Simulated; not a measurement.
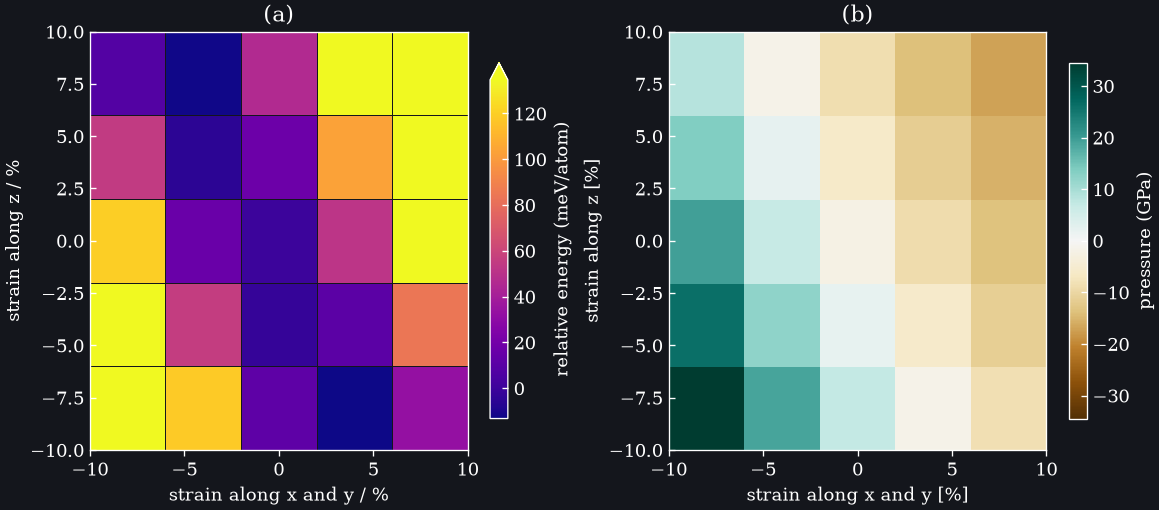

Ti (Im-3m, No. 229; 1 atom in the cell). 
- The cell is strained homogeneously, by one strain along x and y and another along z, with fractional coordinates fixed (x, y and z along the cube axes).
- The first coordinate is: strain along x and y; the second: strain along z.
- The grid has 5 × 5 points.
- Points are written as (first, second).
- Energies are in meV/atom, from the unstrained cell.
- The reference cell is the one listed in the database, not relaxed at this level. The k-mesh is coarse, so small energy differences aren't converged.
- All numbers below come from DFT PBE, scalar-relativistic, plane waves, PAW. Settings: cutoff 420 eV, k-mesh 14×14×14 (coarse), gaussian smearing 0.15 eV, no spin polarisation.

Panel (a) is the energy; panel (b) is the computed pressure, in GPa.

The picture shows one coloured cell a grid point, one colour for all values above the top of the scale.

Question: How does the pressure vary over the map, and what is it at the lowest grid point?

Answer: It runs from −17.1 GPa at (8 %, 8 %) to 34.5 GPa at (−8 %, −8 %). At the lowest grid point, (4 %, −8 %), it is −1.9 GPa. That point lies on the edge of the scan.

```
strain along z ↓, strain along x and y →    −8    −4     0      4      8
                                       8   8.5  −1.7  −8.8  −13.8  −17.1
                                       4  13.6   2.2  −5.9  −11.7  −15.6
                                       0  19.6   6.9  −2.4   −9.0  −13.7
                                      −4  26.3  12.4   2.0   −5.7  −11.3
                                      −8  34.5  19.0   7.1   −1.9   −8.4
```
